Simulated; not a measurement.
## ZnS (F-43m): S_i (6-fold void), q = −1

How does the lattice of ZnS (F-43m) respond to S_i (6-fold void) at charge −1, and which states lie at the filling edge? The model is a cell of 54 host atoms with 1 S put in.

Method: plane-wave PAW DFT, r2SCAN; relaxation and single points of a defect supercell at fixed charge in a uniform background.

**1. Starting point**

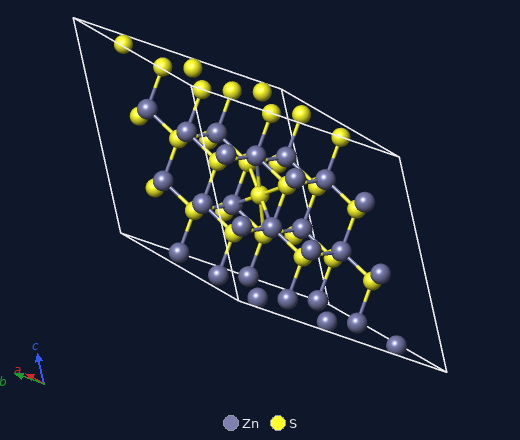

Start, viewed from a free direction; zinc blue, sulfur yellow. Bonds to atoms that aren't drawn are left out.

The cell holds 55 atoms: 27 Zn and 28 S. Its edges and angles: a = 11.435 Å, b = 11.435 Å, c = 11.435 Å, α = 60.0°, β = 60.0°, γ = 60.0°. It derives from ZnS (space group F-43m). Nearest the centre at fractional (0.125, 0.292, 0.792): S55 at 0.00 Å, Zn7 at 2.23 Å, S6 at 2.23 Å, Zn29 at 2.23 Å, S42 at 2.23 Å, S4 at 2.23 Å, Zn11 at 2.23 Å, S48 at 3.50 Å. The cell carries charge −1.

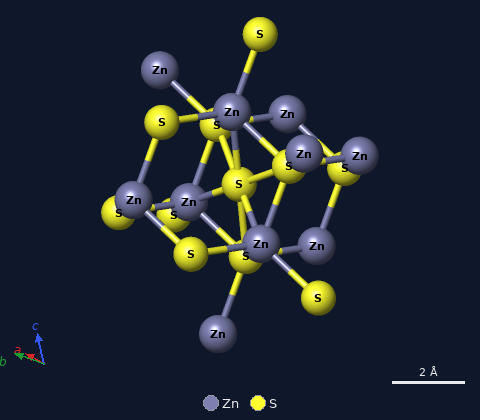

The atoms within 5 Å of the centre.

Structure file:

```xyz
55
Lattice="0.0000 8.0855 8.0855 8.0855 0.0000 8.0855 8.0855 8.0855 0.0000" Properties=species:S:1:pos:R:3 pbc="T T T"
Zn    0.0000    0.0000    0.0000
S     4.0427    4.0427    4.0427
Zn    2.6952    2.6952    0.0000
S     6.7379    6.7379    4.0427
Zn    5.3903    5.3903    0.0000
S     9.4331    9.4331    4.0427
Zn    2.6952    0.0000    2.6952
S     6.7379    4.0427    6.7379
Zn    5.3903    2.6952    2.6952
S     9.4331    6.7379    6.7379
Zn    8.0855    5.3903    2.6952
S    12.1282    9.4331    6.7379
Zn    5.3903    0.0000    5.3903
S     9.4331    4.0427    9.4331
Zn    8.0855    2.6952    5.3903
S    12.1282    6.7379    9.4331
Zn   10.7806    5.3903    5.3903
S    14.8234    9.4331    9.4331
Zn    0.0000    2.6952    2.6952
S     4.0427    6.7379    6.7379
Zn    2.6952    5.3903    2.6952
S     6.7379    9.4331    6.7379
Zn    5.3903    8.0855    2.6952
S     9.4331   12.1282    6.7379
Zn    2.6952    2.6952    5.3903
S     6.7379    6.7379    9.4331
Zn    5.3903    5.3903    5.3903
S     9.4331    9.4331    9.4331
Zn    8.0855    8.0855    5.3903
S    12.1282   12.1282    9.4331
Zn    5.3903    2.6952    8.0855
S     9.4331    6.7379   12.1282
Zn    8.0855    5.3903    8.0855
S    12.1282    9.4331   12.1282
Zn   10.7806    8.0855    8.0855
S    14.8234   12.1282   12.1282
Zn    0.0000    5.3903    5.3903
S     4.0427    9.4331    9.4331
Zn    2.6952    8.0855    5.3903
S     6.7379   12.1282    9.4331
Zn    5.3903   10.7806    5.3903
S     9.4331   14.8234    9.4331
Zn    2.6952    5.3903    8.0855
S     6.7379    9.4331   12.1282
Zn    5.3903    8.0855    8.0855
S     9.4331   12.1282   12.1282
Zn    8.0855   10.7806    8.0855
S    12.1282   14.8234   12.1282
Zn    5.3903    5.3903   10.7806
S     9.4331    9.4331   14.8234
Zn    8.0855    8.0855   10.7806
S    12.1282   12.1282   14.8234
Zn   10.7806   10.7806   10.7806
S    14.8234   14.8234   14.8234
S     8.7593    7.4117    3.3690
```

Known beforehand: the electronic dielectric constant, 6.09, and the static one, 9.21, computed on the host (DFPT, PBEsol, on the r2SCAN cell), and a cell off the functional's own equilibrium shifts the ionic part.

The cell's shortest repeat is 11.4 Å.

The total moment is held at 1 μB.

**2. Relaxation, r2SCAN**

Each atom starts 0.05 Å or so off its site in a random direction: a symmetric start keeps its symmetry, and would miss off-centre moves and Jahn–Teller distortions. Forces are taken at one point at (¼, ¼, ¼). The cell holds 1 electron more than the neutral one, with a uniform background that keeps it neutral on the whole. The electron count is odd, so at least one spin is unpaired; this run locks the moment at 1 μB.

qm1_M1.relax/input.yaml reads:

```yaml
crystal:
  lattice:
    - [0.0, 2.69516123, 2.69516123]
    - [2.69516123, 0.0, 2.69516123]
    - [2.69516123, 2.69516123, 0.0]
  atoms:
    - { symbol: Zn, position: [0.0, 0.0, 0.0] }
    - { symbol: S, position: [0.75, 0.75, 0.75] }
  supercell: [3, 3, 3]
  defects:
    - { interstitial: { symbol: S, position: [0.125, 0.291667, 0.791667] } }
total_charge: -1
basis:
  ecutwfc: 500
  xc_grid: 2
hamiltonian:
  xc: r2scan
  pseudopotentials: { kind: paw, paw: { folder: soft_1 } }
kpoints:
  mp_grid: { grid: [1, 1, 1], shift: [0.25, 0.25, 0.25] }
magnetization:
  spin_polarized: true
  initial_magnetization: 1
  spin_locking: { lock_magnetization: hard }
scf:
  occupations: { method: fixed }
  max_iter: 60
output:
  forces: true
  charged_corrections: { epsilon: 6.09, static_epsilon: 9.21 }
relax:
  f_tol: 0.02
  max_steps: 80
  random_displacement: { amplitude: 0.05, seed: 4809 }
checkpoint:
  write: "../qm1_M1.relax.run"
  compress: false
  write_wavefunctions: true
  write_every: 100000
```

Launch:

```console
> dft run input.yaml --threads 8 --pin off --max-ram 15073MiB --backend cpu --events-out ev --progress --plain --runs-dir out
```

Numbers of over 12 decimals in the logs are rounded to 6 here.

The log of the run:

```text
[... repeated set-up lines and file paths are left out, and long positions are rounded to six places ...]
Warning: This run holds its total moment fixed (magnetization.spin_locking.lock_magnetization: hard) and mixes its density by anderson or broyden (scf.mixing.algorithm, typed or taken by auto). [...]
Engine: dft, aarch64-unknown-linux-gnu
Pseudopotentials: kind: paw
Pseudopotential: Zn, paw, valence charge 12, recommended cutoff 500 eV (meta_gga), soft_1/Zn.paw
Pseudopotential: S, paw, valence charge 6, recommended cutoff 500 eV (meta_gga), soft_1/S.paw
Functional definition: r2SCAN
  parameter k0 = 0.174
  parameter k1 = 0.065
  parameter a1 = 4.9479
  exchange = r2scan_x(k0 = k0, k1 = k1, a1 = a1)
  correlation = r2scan_c
Crystal: 55 atoms, lattice volume = 1057.178 Å³
Basis set: ecut = 500 eV, 26813 PW (Γ), exchange–correlation on 180×180×180 points (8 copies of the dense FFT grid, shifted against one another)
Bands: 302, of which v1, the nominal top of the filled ones, is band 247 counted from 1 (246 counted from 0)
Symmetry: 1 space group operations
k-points: 1
Non-local potential: Zn, projectors of the file, l = 0: 2, l = 1: 2, l = 2: 3, l = 3: 1
Non-local potential: S, projectors of the file, l = 0: 2, l = 1: 2, l = 2: 1
PAW form: soft (Blöchl's): semilocal exchange-correlation on the pseudo side does not see the compensation charge
PAW frozen core: Zn, regenerated for the run's functional (the file was generated under x = pbe(κ = 0.804, μ = 0.219515), c = pbe(β = 0.066725))
PAW frozen core: S, regenerated for the run's functional (the file was generated under x = pbe(κ = 0.804, μ = 0.219515), c = pbe(β = 0.066725))
PAW one-centre angular grid: Zn, 590 points (default); XC on 160 Gauss nodes
PAW one-centre angular grid: S, 302 points (default); XC on 160 Gauss nodes
Initial density: superposition of atomic densities (chi_scale 0.1, normalization cell, long waves kept (reshape's long-wave potential 0.15 eV rms))
Starting moments: Σ|m| = 1 μB on 55 of 55 sites
Initial wavefunctions: pseudopotential atomic-orbital guess
Functional: x = r2scan, c = r2scan; τ floored in thin density (d = 2e-4 eV/Å³)
iter 1 solved again at ethr=2.77e-3 eV; its pass at ethr=3.10e-3 eV (dr2=1.36e1 eV) is discarded
SCF iter   1: F=—  HF=-115190.907906 eV  |F-HF|=—  |Δ(HF+E_count)|=         —  Δρ=2.44e-2 (↑2.27e-2 ↓2.44e-2)  dr2=1.37e1  dr2_τ=1.21e-1  dr2_m=6.59e-2  M=1.000 μB ∫|m|=1.023 μB  β_m=1.20  ethr=2.77e-3  ⟨swp⟩=1.0  Hψ=2896  notcnv=0  defer=92
preconditioner: auto → Resta (q_TF=auto, 2.403 Å⁻¹)  ε∞=5.6  [insulator: Δε(μ)=0.299 eV  Ē_g=11.853 eV  n_scr=258 (ndim 8)  ℏωp=25.4 eV  f_vac=0.000  ε∞_Penn≈5.6]
spin=Collinear: Resta preconditioning applied to the charge; magnetization (m = ρ↑ − ρ↓) channel mixes plain (no charge-response kernel on spin).
SCF iter   2: F=—  HF=-115190.638455 eV  |F-HF|=—  |Δ(HF+E_count)|=   2.69e-1  Δρ=1.46e-2 (↑1.46e-2 ↓1.43e-2)  dr2=5.95e0  dr2_τ=1.13e-2  dr2_m=2.24e-3  M=1.000 μB ∫|m|=1.151 μB  β_m=1.20  ethr=2.77e-3  ⟨swp⟩=3.0  Hψ=1009  notcnv=0  defer=107  κ⁻¹=1.0e0(r=1)
SCF iter   3: F=—  HF=-115190.648599 eV  |F-HF|=—  |Δ(HF+E_count)|=   1.01e-2  Δρ=5.69e-3 (↑5.59e-3 ↓5.69e-3)  dr2=1.15e0  dr2_τ=3.19e-3  dr2_m=3.38e-3  M=1.000 μB ∫|m|=1.224 μB  β_m=1.20  ethr=1.21e-3  ⟨swp⟩=3.0  Hψ=1090  notcnv=0  defer=106  κ⁻¹=5.4e-2(r=2)
SCF iter   4: F=—  HF=-115190.670127 eV  |F-HF|=—  |Δ(HF+E_count)|=   2.15e-2  Δρ=2.06e-3 (↑1.81e-3 ↓2.06e-3)  dr2=1.17e-1  dr2_τ=7.07e-4  dr2_m=3.11e-3  M=1.000 μB ∫|m|=1.184 μB  β_m=1.20  ethr=2.32e-4  ⟨swp⟩=2.5  Hψ=1055  notcnv=0  defer=107  κ⁻¹=1.3e-2(r=3)
SCF iter   5: F=—  HF=-115190.699941 eV  |F-HF|=—  |Δ(HF+E_count)|=   2.98e-2  Δρ=1.32e-3 (↑1.32e-3 ↓1.28e-3)  dr2=5.13e-2  dr2_τ=2.31e-4  dr2_m=1.82e-4  M=1.000 μB ∫|m|=1.171 μB  β_m=1.20  ethr=2.37e-5  ⟨swp⟩=2.0  Hψ=1003  notcnv=0  defer=107  κ⁻¹=2.3e-3(r=4)
SCF iter   6: F=—  HF=-115190.708616 eV  |F-HF|=—  |Δ(HF+E_count)|=   8.68e-3  Δρ=3.97e-4 (↑3.66e-4 ↓3.97e-4)  dr2=5.21e-3  dr2_τ=3.70e-5  dr2_m=1.34e-4  M=1.000 μB ∫|m|=1.169 μB  β_m=1.20  ethr=1.04e-5  ⟨swp⟩=3.0  Hψ=812  notcnv=0  defer=107  κ⁻¹=6.1e-4(r=5)
SCF iter   7: F=—  HF=-115190.709793 eV  |F-HF|=—  |Δ(HF+E_count)|=   1.18e-3  Δρ=2.86e-4 (↑2.86e-4 ↓2.77e-4)  dr2=2.65e-3  dr2_τ=1.52e-5  dr2_m=8.39e-6  M=1.000 μB ∫|m|=1.171 μB  β_m=1.20  ethr=1.06e-6  ⟨swp⟩=2.0  Hψ=1019  notcnv=0  defer=107  κ⁻¹=6.8e-5(r=6)
SCF iter   8: F=—  HF=-115190.710605 eV  |F-HF|=—  |Δ(HF+E_count)|=   8.12e-4  Δρ=1.00e-4 (↑1.00e-4 ↓8.66e-5)  dr2=3.09e-4  dr2_τ=2.03e-6  dr2_m=8.30e-6  M=1.000 μB ∫|m|=1.174 μB  β_m=1.20  ethr=5.37e-7  ⟨swp⟩=2.5  Hψ=1002  notcnv=0  defer=107  κ⁻¹=1.4e-5(r=7)
SCF iter   9: F=—  HF=-115190.710771 eV  |F-HF|=—  |Δ(HF+E_count)|=   1.66e-4  Δρ=8.19e-5 (↑7.49e-5 ↓8.19e-5)  dr2=1.66e-4  dr2_τ=5.70e-7  dr2_m=9.38e-7  M=1.000 μB ∫|m|=1.174 μB  β_m=1.20  ethr=6.27e-8  ⟨swp⟩=2.0  Hψ=1051  notcnv=0  defer=107  κ⁻¹=5.8e-6(r=8)
SCF iter  10: F=—  HF=-115190.710845 eV  |F-HF|=—  |Δ(HF+E_count)|=   7.39e-5  Δρ=3.89e-5 (↑3.89e-5 ↓3.09e-5)  dr2=3.61e-5  dr2_τ=1.66e-7  dr2_m=6.66e-7  M=1.000 μB ∫|m|=1.173 μB  β_m=1.20  ethr=3.37e-8  ⟨swp⟩=2.0  Hψ=971  notcnv=0  defer=107  κ⁻¹=3.9e-6(r=8)
SCF iter  11: F=-115190.710822 eV  HF=-115190.710827 eV  |F-HF|=5.41e-6  |Δ(HF+E_count)|=   1.78e-5  Δρ=1.51e-5 (↑1.43e-5 ↓1.51e-5)  dr2=6.88e-6  dr2_τ=5.17e-8  dr2_m=4.05e-8  M=1.000 μB ∫|m|=1.173 μB  ethr=2.03e-9  ⟨swp⟩=4.5  Hψ=2038  notcnv=0
SCF 1 converged in 11 iterations: F = -115190.710822 eV  dr2 = 6.88e-6
  greatest PAW one-centre occupation: 0.987 electrons in one spin orbital (limit 2), on the Zn atom at site 28 (counted from 0), in its partial waves of l = 2
relax step   1: F+E_penalty+E_count = -115190.71082187 eV  Δ(F+E_penalty+E_count) = +0.000e0 eV  max|allowed force component| = 5.150e0 eV/Å  Δτ_max = 0.0000 Å  (11 SCF iters, dr2 threshold 1.00e-5 eV, accepted)
[... the SCF cycles and remarks between the steps are left out from here to the last step ...]
relax step   2: F+E_penalty+E_count = -115193.53178065 eV  Δ(F+E_penalty+E_count) = -2.821e0 eV  max|allowed force component| = 2.823e0 eV/Å  Δτ_max = 0.1894 Å  (8 SCF iters, dr2 threshold 1.00e-4 eV, accepted)
relax step   3: F+E_penalty+E_count = -115194.64489995 eV  Δ(F+E_penalty+E_count) = -1.113e0 eV  max|allowed force component| = 7.451e-1 eV/Å  Δτ_max = 0.1948 Å  (7 SCF iters, dr2 threshold 1.00e-4 eV, accepted)
relax step   4: F+E_penalty+E_count = -115194.81847722 eV  Δ(F+E_penalty+E_count) = -1.736e-1 eV  max|allowed force component| = 5.042e-1 eV/Å  Δτ_max = 0.1047 Å  (8 SCF iters, dr2 threshold 3.87e-5 eV, accepted)
[...]
SCF iter   3: F=—  HF=-115195.169944 eV  |F-HF|=—  |Δ(HF+E_count)|=   2.92e-5  Δρ=8.31e-5 (↑8.22e-5 ↓8.31e-5)  dr2=1.49e-4  dr2_τ=5.65e-7  dr2_m=3.39e-8  M=1.000 μB ∫|m|=1.179 μB  β_m=1.20  ethr=6.11e-8  ⟨swp⟩=2.0  Hψ=940  notcnv=0  defer=104  κ⁻¹=2.7e-2(r=2)
SCF iter   4: F=—  HF=-115195.169982 eV  |F-HF|=—  |Δ(HF+E_count)|=   3.88e-5  Δρ=1.58e-5 (↑1.58e-5 ↓1.57e-5)  dr2=1.48e-5  dr2_τ=3.99e-8  dr2_m=1.58e-7  M=1.000 μB ∫|m|=1.179 μB  β_m=1.20  ethr=3.01e-8  ⟨swp⟩=2.0  Hψ=941  notcnv=0  defer=103  κ⁻¹=1.4e-3(r=3)
SCF iter   5: F=—  HF=-115195.170627 eV  |F-HF|=—  |Δ(HF+E_count)|=   6.45e-4  Δρ=9.57e-6 (↑9.57e-6 ↓8.60e-6)  dr2=5.24e-6  dr2_τ=1.21e-8  dr2_m=4.12e-8  M=1.000 μB ∫|m|=1.179 μB  β_m=1.20  ethr=2.99e-9  ⟨swp⟩=2.5  Hψ=993  notcnv=0  defer=103  κ⁻¹=7.1e-4(r=4)
SCF iter   6: F=—  HF=-115195.170626 eV  |F-HF|=—  |Δ(HF+E_count)|=   4.00e-7  Δρ=4.34e-6 (↑3.88e-6 ↓4.34e-6)  dr2=7.57e-7  dr2_τ=4.03e-9  dr2_m=3.37e-8  M=1.000 μB ∫|m|=1.179 μB  β_m=1.20  ethr=1.06e-9  ⟨swp⟩=2.5  Hψ=942  notcnv=0  defer=103  κ⁻¹=3.7e-4(r=5)
SCF iter   7: F=—  HF=-115195.170627 eV  |F-HF|=—  |Δ(HF+E_count)|=   1.71e-7  Δρ=2.22e-6 (↑2.22e-6 ↓2.13e-6)  dr2=2.38e-7  dr2_τ=1.03e-9  dr2_m=1.04e-9  M=1.000 μB ∫|m|=1.179 μB  β_m=1.20  ethr=1.53e-10  ⟨swp⟩=3.0  Hψ=996  notcnv=0  defer=103  κ⁻¹=6.9e-5(r=6)
SCF iter   8: F=—  HF=-115195.170627 eV  |F-HF|=—  |Δ(HF+E_count)|=   5.26e-8  Δρ=1.25e-6 (↑1.19e-6 ↓1.25e-6)  dr2=6.18e-8  dr2_τ=2.74e-10  dr2_m=1.76e-9  M=1.000 μB ∫|m|=1.179 μB  β_m=1.20  ethr=2.03e-11  ⟨swp⟩=4.5  Hψ=2039  notcnv=0  κ⁻¹=1.9e-5(r=7)
SCF iter   9: F=-115195.170627 eV  HF=-115195.170627 eV  |F-HF|=8.73e-10  |Δ(HF+E_count)|=   3.65e-8  Δρ=6.03e-7 (↑6.03e-7 ↓6.00e-7)  dr2=1.92e-8  dr2_τ=4.58e-11  dr2_m=9.82e-11  M=1.000 μB ∫|m|=1.179 μB  ethr=1.25e-11  ⟨swp⟩=4.0  Hψ=2037  notcnv=0
SCF 11 converged in 9 iterations: F = -115195.170627 eV  dr2 = 1.92e-8
relax step  11: F+E_penalty+E_count = -115195.17062675 eV  Δ(F+E_penalty+E_count) = -6.881e-4 eV  max|allowed force component| = 9.935e-3 eV/Å  Δτ_max = 0.0087 Å  (9 SCF iters, accepted)
NSCF: frozen V_eff on 1 k-points
the band table was solved once a step of the walk had ended and its energy, with any forces and stress, was formed, with the checks that follow a solve (2697 applications of the Hamiltonian). They found nothing against the state; [...]
iter 1 solved again at ethr=3.91e-12 eV; its pass at ethr=3.10e-3 eV (dr2=1.93e-8 eV) is discarded
SCF iter   1: F=—  HF=-115195.170627 eV  |F-HF|=—  |Δ(HF+E_count)|=         —  Δρ=6.03e-7 (↑6.03e-7 ↓6.00e-7)  dr2=1.92e-8  dr2_τ=4.59e-11  dr2_m=9.83e-11  M=1.000 μB ∫|m|=1.179 μB  β_m=1.20  ethr=3.91e-12  ⟨swp⟩=2.0  Hψ=2173  notcnv=0
SCF iter   2: F=-115195.170627 eV  HF=-115195.170627 eV  |F-HF|=9.60e-10  |Δ(HF+E_count)|=   1.85e-9  Δρ=4.65e-7 (↑4.65e-7 ↓4.63e-7)  dr2=1.20e-8  dr2_τ=2.32e-11  dr2_m=5.20e-12  M=1.000 μB ∫|m|=1.179 μB  ethr=3.90e-12  ⟨swp⟩=3.0  Hψ=1330  notcnv=0
SCF 12 converged in 2 iterations: F = -115195.170627 eV  dr2 = 1.20e-8
NSCF: frozen V_eff on 1 k-points
the band table was solved once a step of the walk had ended and its energy, with any forces and stress, was formed, with the checks that follow a solve (1836 applications of the Hamiltonian). They found nothing against the state; [...]
SCF converged after 2 iterations
Stability not checked: this state was not tested for a lower state beside it, because the mixer in use, unlike msr1, does not test its closes by its own steps (another_mixer; see scf.mixing.algorithm and scf.lower_state_search)
Magnetization: 1.0000 μB (247.0000 up, 246.0000 down)
Absolute magnetization: 1.1841 μB (∫|ρ↑−ρ↓|, with the PAW one-centre terms)
Spin contamination: 0.0053 ħ² per cell (⟨S²⟩ above its minimum at these occupations)
Per-site moments (μB) at R_I (Å): [(0.00222253, 0.927162), (0.00564049, 0.944295), (0.000117245, 0.957364), [... 52 left out ...]
Free energy (F): -115195.170627 eV
Harris-Foulkes:  -115195.170627 eV  (|F-HF|=9.60e-10)
Internal energy: -115195.170627 eV  (E = F + TS)
E sigma→0 (E₀):  -115195.170627 eV
Fermi energy:    7.823889 (↑ 7.823889, ↓ 6.435006) eV
--- Per-component energies (eV) ---
  E_band       = 56.748223
  E_kinetic    = 6944.489272
  E_local      = -61266.207960  (includes V_loc(G=0)·N_el)
  E_nonlocal   = 23283.086573
  E_hartree    = 23440.840373
  E_xc         = -4257.755858
  E_vxc        = -3905.820933  (∫ρ·V_xc dr)
  E_paw        = -69021.818376  (= ΣΔE_a)
  E_vpaw       = -12069.698777  (= ΣTr[D̂ρ^β])
  E_aug_tail   = 0.001934  (compensation charges beyond the density's cutoff)
  E_vtau       = 189.218876  (kinetic-family band-sum trace: ∫τ·v_τ [+ j·A + Jᵃ·Aᵃ] dr)
  E_ewald      = -34309.802460
  E_core_change = -8.004123  (= ΣΔE_core)
  E_smearing   = -0.000000  (= −TS)
  E_closure    = -0.000000  (closes the sum)
  E_deformation_potential = -12.134596  (in the stress; not in F)
  Σ components = -115195.170627   (vs F -115195.170627, Δ=0.00e0)
--- Forces (eV/Å), atoms counted from 1 ---
  atom   1  Zn     0.00663441    -0.00460528     0.00261567
  atom   2  S      0.00023776    -0.00361334    -0.00176684
  [... 1 atom left out ...]
  atom   4  S     -0.00550681    -0.00268195     0.00188737
  [... 1 atom left out ...]
  atom   6  S      0.00017331     0.00070714    -0.00239580
  atom   7  Zn    -0.00246190    -0.00025530    -0.00350417
  [... 2 atoms left out ...]
  atom  10  S      0.00304659     0.00000139     0.00316945
  atom  11  Zn    -0.00083329     0.00354051    -0.00106471
  [... 5 atoms left out ...]
  atom  17  Zn    -0.00008304    -0.00206485    -0.00009126
  [... 11 atoms left out ...]
  atom  29  Zn    -0.00216605    -0.00144245     0.00052585
  [... 12 atoms left out ...]
  atom  42  S     -0.00175051    -0.00169058    -0.00993485
  [... 5 atoms left out ...]
  atom  48  S      0.00100755     0.00221590    -0.00014340
  [... 6 atoms left out ...]
  atom  55  S     -0.00086810    -0.00230631     0.00486968
  max |Σ_I F_I| component: 6.93e-4 eV/Å
--- Charged-cell corrections in eV (Makov–Payne, q = -1.000 e, ε = 9.210) ---
  F (periodic)     = -115195.170627  (uncorrected; the corrections below are reported, never added to it)
  E_corr1          = +0.221642  (monopole, q²α_M/2εL)
  F Makov-Payne    = -115194.948985  (F + E_corr1; no measured alignment; for a localised charge, not one spread in a band: unchecked)
  no potential alignment in this run, which stands beside a crystal: run the host's input off dft write-host-input, and read the two finished runs by dft place-levels (neither reads a slab, a wire or a sheet, whose cell leaves a vacuum)
--- Band table (eV) ---
  k-point 0 ↑: bands = ["-8.0460", "-7.6564", "-7.4670", "-7.3912", [... 294 left out ...] "13.0178", "13.0824", "13.1559", "13.1906"]
  k-point 0 ↓: bands = ["-7.9931", "-7.5925", "-7.4059", "-7.3752", [... 294 left out ...] "13.0278", "13.0917", "13.1665", "13.1979"]
--- Relaxed structure (11 steps of the walk, 11 accepted, 0 SCFs on fresh bases) ---
  F+E_penalty+E_count = -115195.17062675 eV   max|allowed force component| = 9.935e-3 eV/Å
  atoms:
    - { symbol: Zn, position: [0.002216, -0.007372, 0.004588] }
    - { symbol: S, position: [0.250353, 0.251606, 0.248044] }
    [... 1 atom left out ...]
    - { symbol: S, position: [0.277466, 0.246094, 0.543044] }
    [... 1 atom left out ...]
    - { symbol: S, position: [0.268052, 0.246092, 0.933593] }
    - { symbol: Zn, position: [0.007783, 0.332493, 0.009449] }
    [... 2 atoms left out ...]
    - { symbol: S, position: [0.249647, 0.579307, 0.583897] }
    - { symbol: Zn, position: [0.019099, 0.341280, 0.624147] }
    [... 5 atoms left out ...]
    - { symbol: Zn, position: [0.000160, 0.657111, 0.669868] }
    [... 11 atoms left out ...]
    - { symbol: Zn, position: [0.307946, 0.326343, 0.681499] }
    [... 12 atoms left out ...]
    - { symbol: S, position: [0.870825, 0.216277, 1.012028] }
    [... 5 atoms left out ...]
    - { symbol: S, position: [0.917044, 0.584415, 0.920260] }
    [... 6 atoms left out ...]
    - { symbol: S, position: [0.078750, 0.284721, 0.804786] }
```

It took 7.4 min on 8 threads of Arm Neoverse V1, shared host; peak memory 5.1 GiB; 58 min of CPU time.

(Continued in part 2 of 2.)

[Logs are printed without paths, hosts, clocks, repeated set-up lines and the standing remarks that a program may print on its own settings, such as how far it seeks lower states.]

[Hosts, paths, dates, database ids (printed as entryN), source tags and the programs' standing remarks are cut or masked in the printed files.]

[A defect's name tells the site on which it was built; relaxed atoms can leave that site.]

[For some hosts the program warned that the k-mesh of the response run may be too coarse for force constants and the static dielectric constant; such warnings are not shown here.]
